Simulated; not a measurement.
# VCdO₃: crystal structure

VCdO₃ in the orthorhombic space group Pnma, a = 14.279 Å, b = 3.547 Å and c = 5.275 Å. Cell and atoms were relaxed with PBEsol.

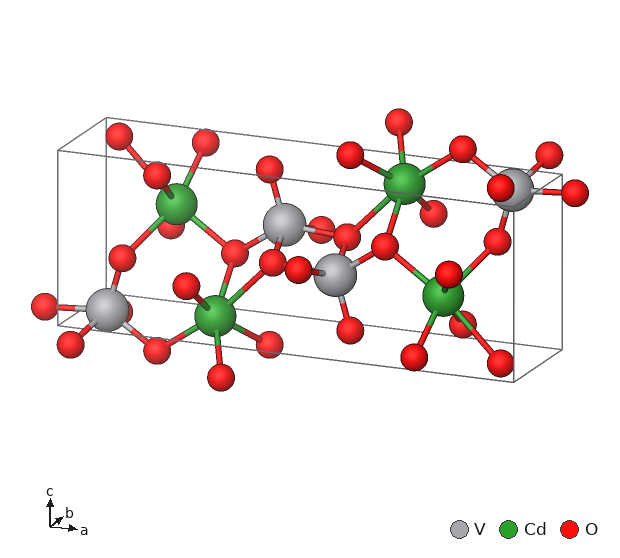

Thin lines mark the conventional cell. Atoms beyond the cell are drawn where they complete the neighbours of those inside.

## Exercises

1. How many O atoms surround each V, and how far away?
2. How many O atoms surround each Cd, and how far away?

## Answers

1. Five O, one at 1.68 Å and four at 1.87–1.96 Å.
2. Six O, five at 2.22–2.36 Å and one at 2.56 Å.

The run says nothing on whether this crystal structure is the stable one.

Measured cost: 16 min on 8 threads of Arm Neoverse N1, shared host (cell relaxation, PBEsol, spin-polarised, VCdO3, 20 atoms, k-mesh 3×11×8, cutoff 420 eV).
